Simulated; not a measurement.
# Dielectric function and optical constants of GaN

What colour and refractive index does GaN have at this level of theory?

Program: an electronic-structure code. Level of theory: DFT, PBE, plane-wave PAW, default files, scalar-relativistic, independent-particle optical response without local fields. Results are calculated unless marked as measured.

## Step 1: Starting point

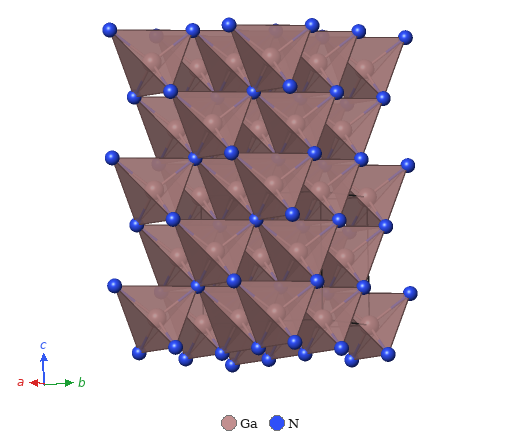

The starting structure, seen slightly off an axis (gallium pink, nitrogen blue). 2×1×2 cells are drawn. This picture shows the conventional cell, with its axes. Some periodic images of atoms are drawn too.

## Step 2: Ground state and bands

First the ground state: is it a metal or has it a gap?

This step: DFT, PBE, plane-wave PAW, default files, scalar-relativistic, ground state.

File input.yaml:

```yaml
crystal:
  lattice:
    - [0.0, 2.2535006075, 2.2535006075]
    - [2.2535006075, 0.0, 2.2535006075]
    - [2.2535006075, 2.2535006075, 0.0]
  atoms:
    - { symbol: Ga, position: [0.0, 0.0, 0.0] }
    - { symbol: "N", position: [0.25, 0.25, 0.25] }
kpoints:
  mp_grid: { grid: [9, 9, 9] }
  band_path:
    path:
      - [[0.0, 0.0, 0.0], [0.5, 0.0, 0.5], [0.5, 0.25, 0.75], [0.375, 0.375, 0.75], [0.0, 0.0, 0.0], [0.5, 0.5, 0.5], [0.625, 0.25, 0.625], [0.5, 0.25, 0.75], [0.5, 0.5, 0.5], [0.375, 0.375, 0.75]]
      - [[0.625, 0.25, 0.625], [0.5, 0.0, 0.5]]
    npoints: 5
scf:
  occupations: { method: fermi_dirac, width: 0.05 }
  n_extra_bands: 6
hamiltonian:
  xc: pbe
  pseudopotentials: { kind: paw }
output:
  forces: true
  stress: true
  populations: true
  write_bands: true
```

Launch:

```sh
dft run input.yaml --threads 4 --pin off --max-ram 8192MiB --backend cpu --events-out ev --progress --plain --runs-dir out
```

Numbers of over 12 decimals in the logs are rounded to 6 here.

Output:

```text
scf.n_extra_bands = 6 over 9 filled bands (N_el = 18.0): the run solves 15 bands
Engine: dft, x86_64-unknown-linux-gnu
Pseudopotentials: kind: paw
Pseudopotential: Ga, paw, valence charge 13, recommended cutoff 420 eV (normal), Ga.paw
Pseudopotential: N, paw, valence charge 5, recommended cutoff 420 eV (normal), N.paw
Functional definition: PBE
  parameter kappa = 0.804
  parameter beta = 0.066725
  exchange = pbe_x(kappa = kappa, mu = beta*pi^2/3)
  correlation = pbe_c(beta = beta)
Crystal: 2 atoms, lattice volume = 22.888 Å³
Basis set: ecut = 420 eV, 459 PW (Γ), exchange–correlation on 48×48×48 points (8 copies of the dense FFT grid, shifted against one another)
Bands: 15, of which v1, the nominal top of the filled ones, is band 9 counted from 1 (8 counted from 0)
Symmetry: 24 space group operations
Space group: F-43m (ITA 216), of the structure as read, at distance tolerance 2.8e-5 Å
k-points: 35 of 729 (time reversal used)
Non-local potential: Ga, projectors of the file, l = 0: 2, l = 1: 2, l = 2: 3, l = 3: 1
Non-local potential: N, projectors of the file, l = 0: 2, l = 1: 2, l = 2: 1
PAW form: soft (Blöchl's): semilocal exchange-correlation on the pseudo side does not see the compensation charge
PAW one-centre angular grid: Ga, 590 points (default); XC on 64 Gauss nodes
PAW one-centre angular grid: N, 110 points (default); XC on 64 Gauss nodes
Initial density: superposition of atomic densities (neutral atoms: chi_scale 0, normalization atom), corrected by the library's trained network
Initial wavefunctions: pseudopotential atomic-orbital guess
Functional: x = pbe(κ = 0.804, μ = 0.219515), c = pbe(β = 0.066725)
SCF iter   1: F=—  HF=-4167.897685 eV  |F-HF|=—  |Δ(HF+E_count)|=         —  Δρ=6.25e-4  dr2=2.97e-5  ethr=1.77e-3  ⟨swp⟩=5.1  Hψ=2626  notcnv=0  defer=11
preconditioner: auto → none  [insulator: Δε(μ)=1.714 eV  Ē_g=21.520 eV  σ=0.050 eV  W_gap=1.00  n_scr=8 (ndim 8)  ℏωp=32.9 eV  f_vac=0.001  D(μ)=0.00/eV (n_scr^D=0)  ε∞_Penn≈3.3]
SCF iter   2: F=—  HF=-4167.897931 eV  |F-HF|=—  |Δ(HF+E_count)|=   2.46e-4  Δρ=3.36e-4  dr2=8.76e-6  ethr=1.65e-7  ⟨swp⟩=2.8  Hψ=1162  notcnv=0  defer=18
SCF iter   3: F=—  HF=-4167.897974 eV  |F-HF|=—  |Δ(HF+E_count)|=   4.30e-5  Δρ=1.26e-4  dr2=1.21e-6  ethr=4.87e-8  ⟨swp⟩=2.0  Hψ=761  notcnv=0  defer=18
SCF iter   4: F=—  HF=-4167.897981 eV  |F-HF|=—  |Δ(HF+E_count)|=   6.99e-6  Δρ=2.41e-5  dr2=9.90e-8  ethr=6.75e-9  ⟨swp⟩=2.0  Hψ=790  notcnv=0  defer=18
iter 5 did not close the SCF: its close was put off for the readings that it lacked (scf_convergence_deferred on its scf_iter line)
SCF iter   5: F=-4167.897981 eV  HF=-4167.897981 eV  |F-HF|=4.91e-9  |Δ(HF+E_count)|=   8.02e-9  Δρ=9.83e-6  dr2=9.20e-9  ethr=5.50e-10  ⟨swp⟩=2.0  Hψ=790  notcnv=0  defer=18
SCF iter   6: F=-4167.897981 eV  HF=-4167.897981 eV  |F-HF|=2.64e-11  |Δ(HF+E_count)|=   8.41e-9  Δρ=1.85e-6  dr2=3.46e-10  ethr=5.11e-11  ⟨swp⟩=4.7  Hψ=2043  notcnv=0
SCF 1 converged in 6 iterations: F = -4167.897981 eV  dr2 = 3.46e-10
  greatest PAW one-centre occupation: 0.995 electrons in one spin orbital (limit 2), on the Ga atom at site 0 (counted from 0), in its partial waves of l = 2
NSCF: frozen V_eff on 52 k-points
SCF converged after 6 iterations
Free energy (F): -4167.897981 eV
Harris-Foulkes:  -4167.897981 eV  (|F-HF|=2.64e-11)
Internal energy: -4167.897981 eV  (E = F + TS)
E sigma→0 (E₀):  -4167.897981 eV
Fermi energy:    10.547184 eV
--- Per-component energies (eV) ---
  E_band       = -5.645702
  E_kinetic    = 247.132330
  E_local      = -1949.940295  (includes V_loc(G=0)·N_el)
  E_nonlocal   = 474.304888
  E_hartree    = 897.108722
  E_xc         = -128.819997
  E_vxc        = -134.163699  (∫ρ·V_xc dr)
  E_paw        = -2120.248813  (= ΣΔE_a)
  E_vpaw       = -437.195988  (= ΣTr[D̂ρ^β])
  E_aug_tail   = 0.000139  (compensation charges beyond the density's cutoff)
  E_ewald      = -1587.434954
  E_smearing   = -0.000000  (= −TS)
  E_closure    = -0.000000  (closes the sum)
  Σ components = -4167.897981   (vs F -4167.897981, Δ=0.00e0)
--- Forces (eV/Å), atoms counted from 1 ---
  atom   1  Ga     0.00000000    -0.00000000     0.00000000
  atom   2  N     -0.00000000     0.00000000     0.00000000
  max |Σ_I F_I| component: 1.85e-17 eV/Å
--- Stress (GPa, compression-positive) ---
        5.028227       0.000000      -0.000000
       -0.000000       5.028227       0.000000
       -0.000000       0.000000       5.028227
  P = ⅓ Tr σ = 5.0282 GPa (50.282 kbar)
--- Band table (eV; the first three rows and the last of 35) ---
  k-point 0: bands = [... 5 lower, -3.5203, 9.6500, 9.6500, 9.6500, 11.3669, 19.9614, 19.9614, 19.9614, ... 2 higher]
  k-point 1: bands = [... 5 lower, -3.5217, 8.3627, 9.5205, 9.5205, 12.3565, 19.3711, 20.1564, 20.1564, ... 2 higher]
  k-point 2: bands = [... 5 lower, -3.5187, 6.3192, 9.2143, 9.2143, 13.4992, 18.5562, 20.4101, 20.4101, ... 2 higher]
  k-point 34: bands = [... 5 lower, -1.6290, 3.9187, 5.7629, 6.5375, 15.8230, 17.8388, 19.6428, 21.2887, ... 2 higher]
--- Löwdin populations: 2 sites ---
  site symbol       q [e]
     0     Ga     12.2418
     1      N      5.7230
  spilling = 0.001957 (of n_electrons = 18.000000)
```

Elapsed: 1.9 s, on 4 threads of Intel Xeon at 2.50GHz (Skylake/Cascade Lake), shared host; peak memory 0.33 GiB.

In the SCF lines HF is the Harris–Foulkes energy and dr2 the Hartree energy of the density residual, in eV; the loop may stop once dr2 is under the threshold and the program's other checks hold. Hψ counts applications of the Hamiltonian.

Read-outs, printed or worked out from the files:

- free energy: -4167.8980 eV
- Fermi energy: 10.55 eV
- gap by band count: 1.717 eV
- electrons: 18
- symmetry operations: 24
- pressure: 5.028 GPa
- volume: 22.89 Å³
- gap on the path: 1.717 eV
- least direct gap on the path: 1.717 eV

There is a gap, 1.72 eV on the path, so no carriers' term is needed. The cell is left with a pressure of 5.0 GPa, as it stands unrelaxed at this level.

The electronic bands at the labelled points (eV, zero at the Fermi level; v1 is the highest filled band, c1 the lowest empty one):

```tsv
point	v3	v2	v1	c1	c2	c3	c4
Γ	-0.90	-0.90	-0.90	0.82	9.41	9.41	9.41
X	-7.02	-3.60	-3.60	2.46	5.77	10.80	13.05
W	-6.59	-4.59	-4.53	5.32	7.49	9.37	10.21
K	-6.76	-5.15	-3.07	4.10	6.96	10.16	11.94
Γ	-0.90	-0.90	-0.90	0.82	9.41	9.41	9.41
L	-7.93	-1.86	-1.86	3.74	7.82	9.47	9.47
U	-6.76	-5.15	-3.07	4.10	6.96	10.16	11.94
W	-6.59	-4.59	-4.53	5.32	7.49	9.37	10.21
L	-7.93	-1.86	-1.86	3.74	7.82	9.47	9.47
K	-6.76	-5.15	-3.07	4.10	6.96	10.16	11.94
jump to U	-6.76	-5.15	-3.07	4.10	6.96	10.16	11.94
X	-7.02	-3.60	-3.60	2.46	5.77	10.80	13.05
```

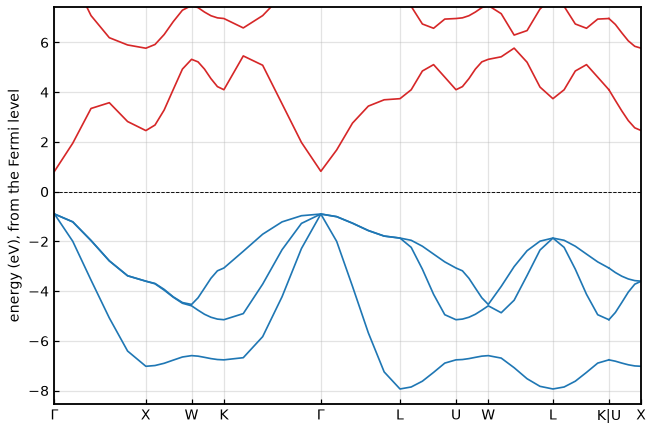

Electronic bands along the path; lines of filled and empty bands in two colours.

## Step 3: Spectrum

With the density converged, the vertical transitions are summed over the zone.

This step: DFT, PBE, plane-wave PAW, default files, scalar-relativistic, independent-particle optical response without local fields.

input.yaml, the sections that differ from step 2:

```yaml
kpoints:
  mp_grid: { grid: [9, 9, 9] }
scf:
  occupations: { method: fixed }
output:
  optics:
    e_range: [0, 14]
    de: 0.05
    sigma: 0.1
    nscf_kmesh: { grid: [10, 10, 10] }
    bands: { spectra_wanted_up_to: 14 }
# crystal, hamiltonian: as in step 2
```

Output:

```text
[...]
Crystal: 2 atoms, lattice volume = 22.888 Å³
Basis set: ecut = 420 eV, 459 PW (Γ)
Bands: 13, of which v1, the nominal top of the filled ones, is band 9 counted from 1 (8 counted from 0)
Symmetry: 24 space group operations
[...]
k-points: 35 of 729 (time reversal used)
[...]
SCF iter   1: F=—  HF=-4167.897660 eV  |F-HF|=—  |Δ(HF+E_count)|=         —  Δρ=6.25e-4  dr2=2.96e-5  ethr=1.77e-3  ⟨swp⟩=4.2  Hψ=2067  notcnv=0  defer=55
[...]
SCF iter   8: F=-4167.897981 eV  HF=-4167.897981 eV  |F-HF|=0.00e0  |Δ(HF+E_count)|=  1.82e-11  Δρ=1.31e-7  dr2=2.22e-12  ethr=1.00e-12  ⟨swp⟩=3.5  Hψ=1935  notcnv=0
SCF 1 converged in 8 iterations: F = -4167.897981 eV  dr2 = 2.22e-12
[...]
NSCF: frozen V_eff on 47 k-points
[...]
output.optics: what the bands over the 18 summed would add to eps1, eps2 and the energy-loss function is held between a lower and an upper bound (7 Lanczos steps). eps1, eps2 and their loss function (loss_summed_bands) are given on every row as the summed bands alone make them. Along an axis, on a row where the two bounds hold the loss function to about 1 % of the greater of itself and 0.5 % of |1/eps|, its cell (loss_completed) is given, with the completed eps1 and eps2 that it is formed of (a cell that is left empty reads nan in the table and null in the record). The two bounds hold it so along every axis on all 281 rows up to 14.000 eV. [rest of the remark cut]
SCF converged after 8 iterations
Free energy (F): -4167.897981 eV
[...]
Internal energy: -4167.897981 eV  (E = F + TS)
E sigma→0 (E₀):  -4167.897981 eV
Fermi energy:    9.650016 eV
[...]
--- Band table (eV; the first three rows and the last of 35) ---
  k-point 0: bands = [... 5 lower, -3.5203, 9.6500, 9.6500, 9.6500, 11.3668, 19.9614, 19.9614, 19.9614]
  k-point 1: bands = [... 5 lower, -3.5217, 8.3627, 9.5205, 9.5205, 12.3565, 19.3711, 20.1564, 20.1564]
  k-point 2: bands = [... 5 lower, -3.5187, 6.3192, 9.2143, 9.2143, 13.4992, 18.5562, 20.4101, 20.4101]
  k-point 34: bands = [... 5 lower, -1.6290, 3.9187, 5.7629, 6.5375, 15.8230, 17.8388, 19.6428, 21.2886]
```

Wall time 7.7 s (4 threads); peak memory 0.52 GiB; 25 s of CPU time.

Read-outs, printed or worked out from the files:

```
electronic dielectric constant ε∞, mean over x, y and z (by symmetry where fewer were run)                                                          : 6.093
absorption onset, first axis (α over 10⁴ cm⁻¹, or the direct gap if that lies higher)                                                               : 1.742 eV
main peak of Im epsilon, first axis                                                                                                                 : 9.017 eV
photocurrent from vertical transitions in a film 500 nm thick on a perfect mirror (two passes), AM1.5G, no front reflection, all carriers collected : 20.79 mA/cm²
least direct gap on the mesh                                                                                                                        : 1.717 eV
bands summed                                                                                                                                        : 18
spectra valid up to                                                                                                                                 : 19.41 eV
program's estimate of the k-sum error in Im epsilon                                                                                                 : 0.13 %
electrons in the f-sum                                                                                                                              : 7.198
```

The Im ε, any direction has structure finer than the step of the table below, so its rows give means over 0.5 eV, whole bins alone (the curve runs from 0 to 14 eV). Peaks (eV: height): 7.25: 8.42, 9.00: 9.93, 11.40: 8.12.

Table of Im ε, any direction by photon energy; means over each step:

```tsv
photon energy (eV)	Im ε, any direction
1.0	0
1.5	0.0409
2.0	0.885
2.5	1.33
3.0	1.53
3.5	1.70
4.0	1.89
4.5	2.16
5.0	2.66
5.5	4.15
6.0	5.45
6.5	8.01
7.0	8.30
7.5	7.99
8.0	5.22
8.5	3.44
9.0	8.12
9.5	7.51
10.0	6.11
10.5	4.62
11.0	5.11
11.5	7.24
12.0	5.09
12.5	3.38
13.0	2.51
13.5	2.02
```

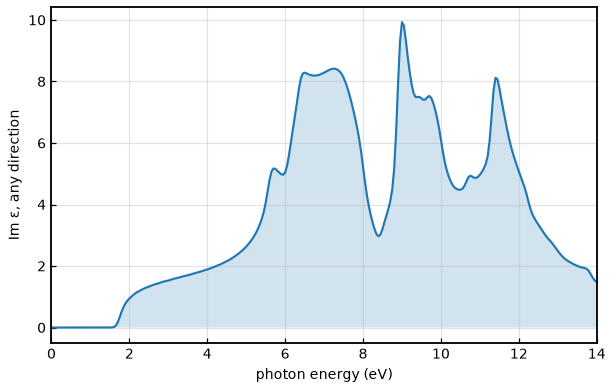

Im ε, any direction, plotted against photon energy.

Table of Re ε, any direction by photon energy:

```tsv
photon energy (eV)	Re ε, any direction
0	6.09
1	6.30
2	7.11
3	6.70
4	6.87
5	7.73
6	8.07
7	4.48
8	0.166
9	4.28
10	-1.20
11	0.827
12	-2.93
13	-2.44
14	-1.84
```

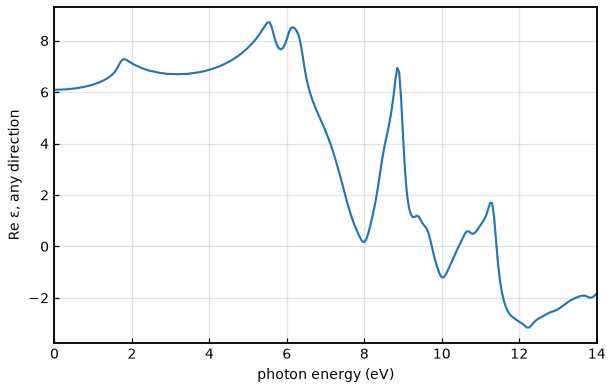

Re ε, any direction, plotted against photon energy.

Values under 1 per cm are given as 1. The absorption coefficient, any direction by photon energy:

```tsv
photon energy (eV)	absorption coefficient, any direction (1/cm)
0	1
1	1
2	35794
3	89146
4	1.4e5
5	2.4e5
6	5.2e5
7	1.1e6
8	1.3e6
9	1.6e6
10	2.0e6
11	1.6e6
12	2.6e6
13	2.3e6
14	2.1e6
```

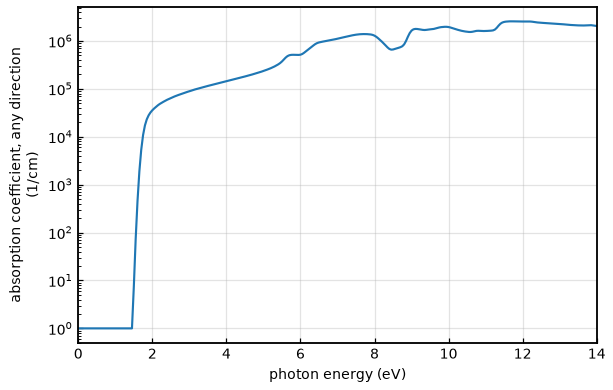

Absorption coefficient, any direction against photon energy.

The refractive index n and extinction k by photon energy:

```tsv
photon energy (eV)	n	k
0	2.47	0
1	2.51	0
2	2.67	0.177
3	2.61	0.293
4	2.64	0.357
5	2.82	0.467
6	2.97	0.850
7	2.64	1.57
8	1.64	1.59
9	2.75	1.81
10	1.58	1.93
11	1.71	1.45
12	1.21	2.10
13	0.724	1.72
14	0.508	1.45
```

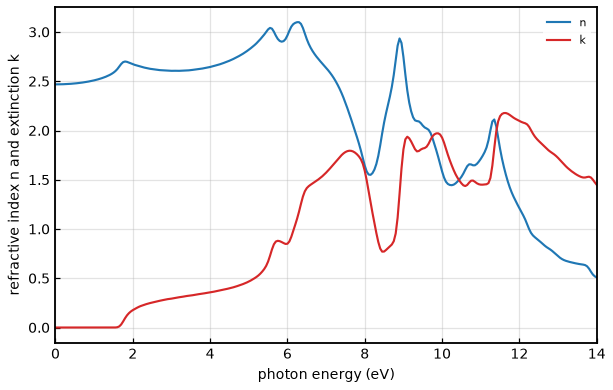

Refractive index n and extinction k, plotted against photon energy.

The loss function −Im 1/ε at q → 0, any direction has structure finer than the step of the table below, so its rows give means over 1 eV, whole bins alone (the curve runs from 0 to 14 eV). Peaks (eV: height): 8.2: 0.251, 10.4: 0.223.

The loss function −Im 1/ε at q → 0, any direction by energy loss; means over each step:

```tsv
energy loss (eV)	loss function −Im 1/ε at q → 0, any direction
1	0
2	0.0155
3	0.0321
4	0.0371
5	0.0398
6	0.0578
7	0.0940
8	0.178
9	0.105
10	0.169
11	0.180
12	0.147
13	0.210
```

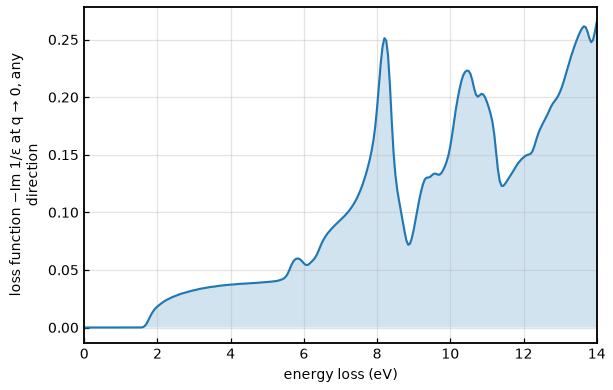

Loss function −Im 1/ε at q → 0, any direction, plotted against energy loss.

Optical constants at common wavelengths, from n + ik = √ε:

```tsv
wavelength (nm)	n	k	R (%)	1/α
1550	2.49	0.000	18.3	over 1 mm
1064	2.53	0.000	18.7	over 1 mm
633	2.68	0.165	21.0	305 nm
405	2.61	0.298	20.4	108 nm
365	2.61	0.320	20.5	91 nm
308	2.65	0.359	21.2	68 nm
248	2.82	0.467	23.8	42 nm
```

Rows near the edge hang on the gap, which this functional as a rule makes too small, and phonon-assisted absorption is left out.

The f-sum over the summed bands holds 7.2 of the cell's 18 electrons outside the frozen cores, 12 of which lie in bands more than 12 eV below the Fermi level, whose transitions come at higher energies. Up to 14 eV the strength has a mean oscillator energy of 7.9 eV, close to the main peak.

## Step 4: What came out

```json
{
 "gap on the path": "1.72 eV",
 "least direct gap on the path": "1.72 eV",
 "electronic dielectric constant ε∞, mean over x, y and z (by symmetry where fewer were run) (independent particles)": "6.09",
 "absorption onset, first axis (α over 10⁴ cm⁻¹, or the direct gap if that lies higher)": "1.74 eV",
 "main peak of Im epsilon, first axis": "9.02 eV",
 "photocurrent from vertical transitions in a film 500 nm thick on a perfect mirror (two passes), AM1.5G, no front reflection, all carriers collected": "20.8 mA/cm²"
}
```

**Reading.** At this level (PBE, independent particles) GaN has ε∞ = 6.09 and n = 2.49 at 1550 nm; absorption sets in near 1.7 eV, and Im ε peaks at 9.0 eV. The gap on the path is direct, 1.72 eV. The absorption coefficient passes 10⁴ cm⁻¹ at 1.74 eV, inside the visible range. Distinct maxima of Im ε, read by a parabola through the highest points, lie at 7.25 eV (8.4), 9.02 eV (10.0) and 11.42 eV (8.2). The f-sum over the summed bands holds 7.2 of the cell's 18 electrons outside the frozen cores, 12 of which lie in bands more than 12 eV below the Fermi level, whose transitions come at higher energies. Up to 14 eV the strength has a mean oscillator energy of 7.9 eV, close to the main peak. Excitons and phonon-assisted transitions are missing, and so are local fields; PBE gaps are as a rule too small, which pulls the onset down and ε∞ up. In the base run ε includes the program's bounded estimate of what the bands above those summed add.

[Logs are printed without paths, hosts, clocks, repeated set-up lines and the standing remarks that a program may print on its own settings, such as how far it seeks lower states.]

[Hosts, paths, dates, database ids (printed as entryN), source tags and the programs' standing remarks are cut or masked in the printed files.]
